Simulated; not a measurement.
# From HSE06 to G0W0: ZrO2 (P2_1/c)

How far does one-shot GW move the HSE06 gap of ZrO2 (P2_1/c)?

Calculated with an electronic-structure code; HSE06, then G0W0 on it, plane waves, PAW.

**The experiments to reproduce.**

- Gap 4.85 eV: direct optical gap from Tauc plot, main transition; UV-vis diffuse reflectance, Tauc plot; powder (white zirconia pyrolysed in air at 1400 C, pure monoclinic) (“Dominating role of crystal structure over defect chemistry in black and white zirconia on visible light photocatalytic activity”, 2018, pmc:5882956).

- Gap 4.61 eV: direct optical gap from Tauc plot, main transition; UV-vis diffuse reflectance, Tauc plot; powder (white zirconia pyrolysed in air at 900 C, about 1% tetragonal, some free carbon) (“Dominating role of crystal structure over defect chemistry in black and white zirconia on visible light photocatalytic activity”, 2018, pmc:5882956).

This is a report of a sequence of runs, with most program output left out.

In doubt: masses and optical values from hybrid runs of this build are listed as unsure (step 3), which bears on the screening that GW takes from such a start.

## (1) The starting structure

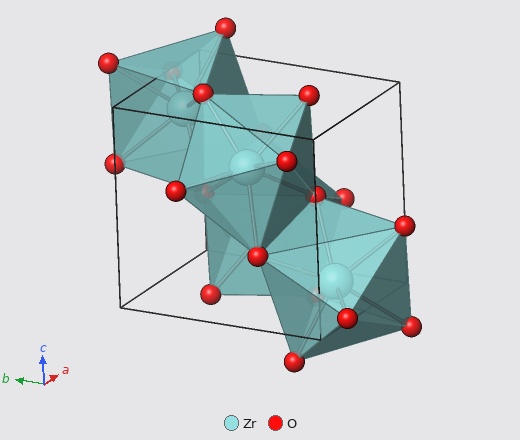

The starting structure, seen from a free direction (zirconium light teal, oxygen red). Some periodic images of atoms are drawn too.

The cell and positions come from the Crystallography Open Database and are kept as given unless a step says otherwise.

The logs state that the PAW files were generated under PBE.

## (2) HSE06 levels on the mesh and at listed points

HSE06 mixes in a quarter of exact exchange at short range.

This step: DFT, HSE06, plane waves, PAW; PAW set soft_1.

Input file input.yaml:

```yaml
crystal:
  lattice:
    - [5.1462, 0.0, 0.0]
    - [0.0, 5.2082, 0.0]
    - [-0.8543355407, 0.0, 5.2463940982]
  atoms:
    - { symbol: Zr, position: [0.2754, 0.0395, 0.2083] }
    - { symbol: Zr, position: [0.7246, 0.5395, 0.2917] }
    - { symbol: Zr, position: [0.7246, 0.9605, 0.7917] }
    - { symbol: Zr, position: [0.2754, 0.4605, 0.7083] }
    - { symbol: O, position: [0.07, 0.3317, 0.3447] }
    - { symbol: O, position: [0.93, 0.8317, 0.1553] }
    - { symbol: O, position: [0.93, 0.6683, 0.6553] }
    - { symbol: O, position: [0.07, 0.1683, 0.8447] }
    - { symbol: O, position: [0.4496, 0.7569, 0.4792] }
    - { symbol: O, position: [0.5504, 0.2569, 0.0208] }
    - { symbol: O, position: [0.5504, 0.2431, 0.5208] }
    - { symbol: O, position: [0.4496, 0.7431, 0.9792] }
kpoints:
  mp_grid: { grid: [4, 4, 4] }
  band_path:
    path:
      - [0.0, 0.0, 0.0]
      - [0.0, 0.5, 0.0]
      - [0.0, 0.5, 0.5]
      - [0.0, 0.0, 0.5]
      - [-0.5, 0.0, 0.5]
      - [-0.5, 0.5, 0.5]
      - [-0.5, 0.5, 0.0]
      - [-0.5, 0.0, 0.0]
    npoints: 1
hamiltonian:
  xc: hse06
  pseudopotentials: { kind: paw, paw: { folder: soft_1 } }
scf:
  occupations: { method: fixed }
  n_extra_bands: 8
output:
  eigenvalues: true
  write_density: true
  write_potential: true
  elf: true
  volumetric_format: npy
```

Launch:

```
$ dft run input.yaml --threads 3 --pin off --max-ram 92160MiB --backend cuda --events-out ev --progress --plain --runs-dir out --devices 1 --max-vram 13GiB
```

The job ended after 56 s (1 × NVIDIA H100 80GB HBM3 (shared by 6 runs) with 3 threads of AMD EPYC 7R13 (Zen 3), shared host; peak memory 1.8 GiB).

Numbers from this step:

```
gap                     : 5.261 eV
valence top at          : Γ
conduction bottom at    : Y_2
least direct gap        : 5.341 eV
exact-exchange fraction : 0.25
```

Over mesh and listed points the gap is 5.261 eV, from k = Γ to k = (-0.500, 0.000, 0.000). The least direct gap found is 5.341 eV, at k = (-0.500, 0.000, 0.000).

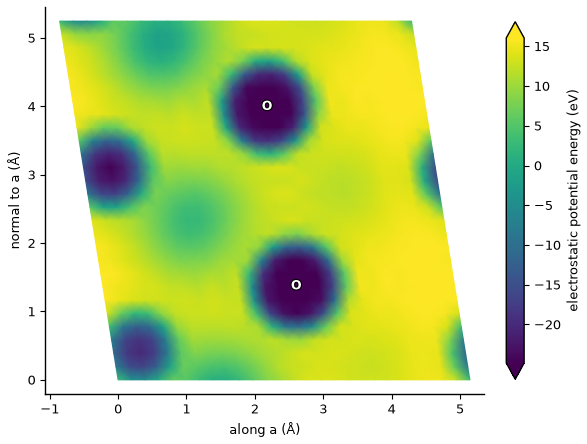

Electrostatic potential energy in the ac plane at fractional y = 0.243, with atoms of O within 0.2 Å of it. With pseudopotentials it is smooth inside the atoms' cores, unlike the true potential. The map starts off the cell's origin, so that atoms lie inside it.

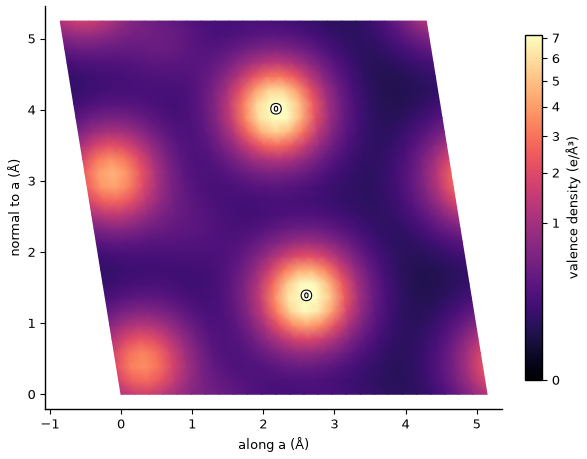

Valence density in the ac plane at fractional y = 0.243, with atoms of O within 0.2 Å of it. It is the smooth field of the valence electrons, not physical close to the nuclei. The map starts off the cell's origin, so that atoms lie inside it. The colour scale is stretched toward low values.

## (3) One-shot GW

G0W0 replaces the xc potential by a self-energy built once from the orbitals of the start. Levels are corrected in the window of bands that the input names, at points of the mesh.

This step: G0W0 on HSE06, plane waves, PAW; PAW set soft_1.

input.yaml, the sections that differ from step 2:

```yaml
kpoints:
  mp_grid: { grid: [4, 4, 4] }
scf:
  occupations: { method: fixed }
gw:
  n_empty_bands: 358
  ecut_chi: 108
  qp_bands: [v4, c4]
  qp_kpoints: band_edges
  screening: { model: contour_deformation }
# crystal, hamiltonian: as in step 2
# output: removed
```

Wall time 3.2 min (1 × NVIDIA H100 80GB HBM3 (shared by 6 runs) with 3 threads); peak memory 3.2 GiB.

Numbers from this step:

```
bands summed                                    : 406
RPA ε∞ on this mesh (eigenvalues)               : 3.812, 4.089, 4.107
plane waves in the screening matrix             : 363
q-points in the mesh                            : 64
G0W0 gap over the corrected points              : 5.704 eV
k of the valence top                            : 0, 0, 0
k of the conduction bottom                      : -0.5, 0, 0
starting gap on the mesh                        : 5.261 eV
Z at the valence top                            : 0.7864
Z at the conduction bottom                      : 0.8337
least direct G0W0 gap over the corrected points : 5.793 eV
```

Over 23 of 30 irreducible mesh points the G0W0 gap is 5.704 eV, from k = Γ to k = (-0.500, 0.000, 0.000). The HSE06 gap of this run on the mesh is 5.261 eV. The two states that bound the G0W0 gap lie that far apart at the start, so the correction of the gap is 5.704 − 5.261 = +0.443 eV.

Labels follow the order of the start: v1 is the top filled band, c1 the lowest empty one; levels that stay degenerate share a row, the window can cut a multiplet, doubted levels are not marked in this list, bands outside the window were not corrected, and the list may be a part of the corrected levels. The levels before and after the correction (eV, zero at the valence-band top of each column):

```tsv
	conduction bottom	valence top
HSE06	5.26	0.00
G0W0	5.70	0.00
```

```tsv
	level	occupation	energy (eV)
HSE06	Γ v3	2	-0.524
HSE06	Γ v2	2	-0.216
HSE06	Γ v1	2	0.000
HSE06	Γ c1	0	5.643
HSE06	Γ c2	0	6.055
HSE06	Γ c3	0	6.332
HSE06	(-0.5 0 0) v3	2	-0.581
HSE06	(-0.5 0 0) v2	2	-0.454
HSE06	(-0.5 0 0) v1	2	-0.079
HSE06	(-0.5 0 0) c1	0	5.261
HSE06	(-0.5 0 0) c2	0	6.232
HSE06	(-0.5 0 0) c3	0	6.276
G0W0	Γ v3	2	-0.516
G0W0	Γ v2	2	-0.189
G0W0	Γ v1	2	0.000
G0W0	Γ c1	0	6.023
G0W0	Γ c2	0	6.546
G0W0	Γ c3	0	6.809
G0W0	(-0.5 0 0) v3	2	-0.615
G0W0	(-0.5 0 0) v2	2	-0.467
G0W0	(-0.5 0 0) v1	2	-0.089
G0W0	(-0.5 0 0) c1	0	5.704
G0W0	(-0.5 0 0) c2	0	6.727
G0W0	(-0.5 0 0) c3	0	6.775
```

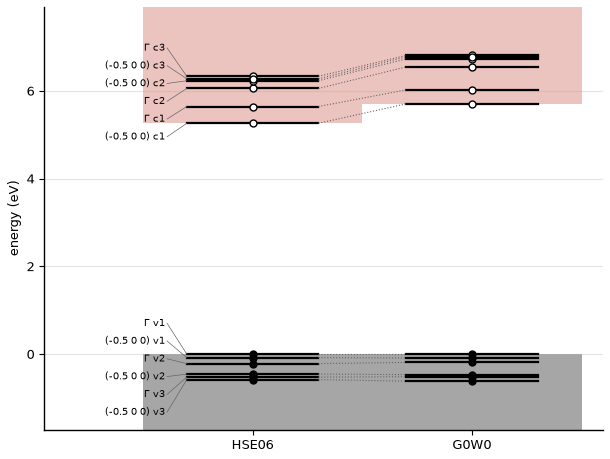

Levels before and after the correction. Shaded: valence and conduction bands. Filled marks are occupied levels, open marks empty ones.

The parts of the quasiparticle energy for the two states that bound the G0W0 gap, in eV on the run's own scale (QP = start + Σx + Σc − Vxc, with Σc at the quasiparticle energy):

```tsv
edge	k	band	start	Σx	Σc	Vxc	Z	QP
valence top	Γ	48	9.433	−25.829	4.317	−21.747	0.786	9.668
conduction bottom	(-0.500, 0.000, 0.000)	49	14.694	−10.499	−4.560	−15.737	0.834	15.372
```

For a hybrid start, Vxc holds its share of exact exchange.

## (4) The runs together

Each gap is the least one over the points named; times are wall times on shared hosts, not benchmarks. A G0W0 time includes the run's own self-consistent start. Runs with listed points see these and the mesh alone, so an edge that moves elsewhere is missed.

```tsv
level	mesh	files, cutoff	bands summed, screening	points	gap (eV)	valence top	conduction bottom	least direct gap (eV)	time
HSE06	4×4×4	soft_1 PAW, 420 eV	-	mesh and listed points	5.261	Γ	(-0.500, 0.000, 0.000)	5.341	56 s
G0W0@HSE06	4×4×4	soft_1 PAW, 420 eV	406, 108 eV	23 of 30 irreducible mesh points	5.704	Γ	(-0.500, 0.000, 0.000)	5.793	3.2 min
```

Computed less measured, in eV, for the reports listed at the start; nothing is added to the computed values:

```tsv
row	computed (eV)	4.85 eV (2018)	4.61 eV (2018)
HSE06, gap	5.261	+0.411	+0.651
G0W0@HSE06, gap	5.704	+0.854	+1.094
G0W0@HSE06, least direct gap	5.793	+0.943	+1.183
```

## (5) Results

```
HSE06 gap over mesh and listed points                : 5.261 eV, from k = Γ to k = (-0.500, 0.000, 0.000)
G0W0@HSE06 gap over 23 of 30 irreducible mesh points : 5.704 eV, from k = Γ to k = (-0.500, 0.000, 0.000)
GW settings                                          : 4×4×4 mesh, 358 empty bands, screening to 108 eV, PAW set soft_1 files
known limits                                         : finite bands, screening cutoff and k mesh; no spin-orbit coupling in G0W0
```

What this shows: Over 23 of 30 irreducible mesh points the G0W0 gap is 5.704 eV, from k = Γ to k = (-0.500, 0.000, 0.000). The HSE06 gap of this run on the mesh is 5.261 eV. The two states that bound the G0W0 gap lie that far apart at the start, so the correction of the gap is 5.704 − 5.261 = +0.443 eV. The valence state moves by 9.668 − 9.433 = +0.235 eV and the conduction state by 15.372 − 14.694 = +0.678 eV, on the run's own scale; how far single levels stand from their limit in bands is not shown. Both edges that HSE06 shows over mesh and listed points lie at k points where levels were corrected. Levels at other points were not corrected, so a lower G0W0 gap elsewhere in the zone is not ruled out. No second run with other bands and screening cutoff is shown, so the distance to the basis limit is not known. On another start, G0W0@PBE runs of this series (4×4×4 mesh, soft_1 PAW; not shown as steps) give 5.284 eV with 174 bands and 54 eV, 5.138 eV with 406 bands and 108 eV and 5.204 eV with 819 bands and 180 eV. G0W0 on other starts in this series, not shown as steps and not all at these settings: 5.138 eV on PBE (4×4×4, soft_1 PAW, 406 bands, 108 eV) and 5.929 eV on PBE0 (4×4×4, soft_1 PAW, 406 bands, 108 eV). Two runs of this series at another level, not shown as steps, test spin-orbit coupling. PBE+SOC against PBE: 3.712 − 3.712 = +0.000 eV, with the same mesh, set of files (read in its fully relativistic form for the spin-orbit run) and cutoff, and both edges at the same k points. The spin-orbit run sees mesh and listed points alone, so its gap is an upper bound: the coupling can move an edge off these points, and the change over the zone, its sign included where it is small, is not known. What spin-orbit coupling does to the G0W0 levels was not computed, so no sum with the G0W0 gap is formed. Against experiment, G0W0@HSE06 at 5.704 eV lies +0.854 eV from 4.85 eV (2018) and +1.094 eV from 4.61 eV (2018). The reports themselves run from 4.61 eV to 4.85 eV. The differences hold parts that these runs do not separate: finite bands, cutoffs and mesh, points of the zone that were not corrected, the start of G0W0, spin-orbit coupling missing from it, static nuclei, no electron-hole attraction, and what each experiment reads as the gap. How much each gives is not known from the steps shown. The G0W0 runs are scalar-relativistic. No pair of G0W0 runs that differ in the mesh alone is shown (4×4×4 is a supercell whose nearest images lie 21 Å apart), so the error from the mesh is not known here. G0W0 is shown with one set of atomic data (soft_1 PAW), so the error from the files is not known here.

[Paths, hosts, dates, memory and timing lines, banners, echoed tables and standing remarks are left out of the program output.]

[Logs are printed without paths, hosts, clocks, repeated set-up lines and the standing remarks that a program may print on its own settings, such as how far it seeks lower states.]

[Runs of the session that timed out or met a known fault of the program may be left out.]

[Cells called generated may have been cut or substituted from an entry of the Crystallography Open Database or the Materials Project.]

[Hosts, paths, dates, database ids (printed as entryN), source tags and the programs' standing remarks are cut or masked in the printed files.]

[Where an RPA ε∞ is given, it is that of the G0W0 mesh and is not shown converged in it. Names of k-points follow the symmetry that the program found, which can be lower than the space group named. Band edges on a path are those of the sampled points; other points can move an edge, and change direct to indirect where valleys lie close.]

[Hybrid gaps are those of their k-mesh and are not shown converged in it.]
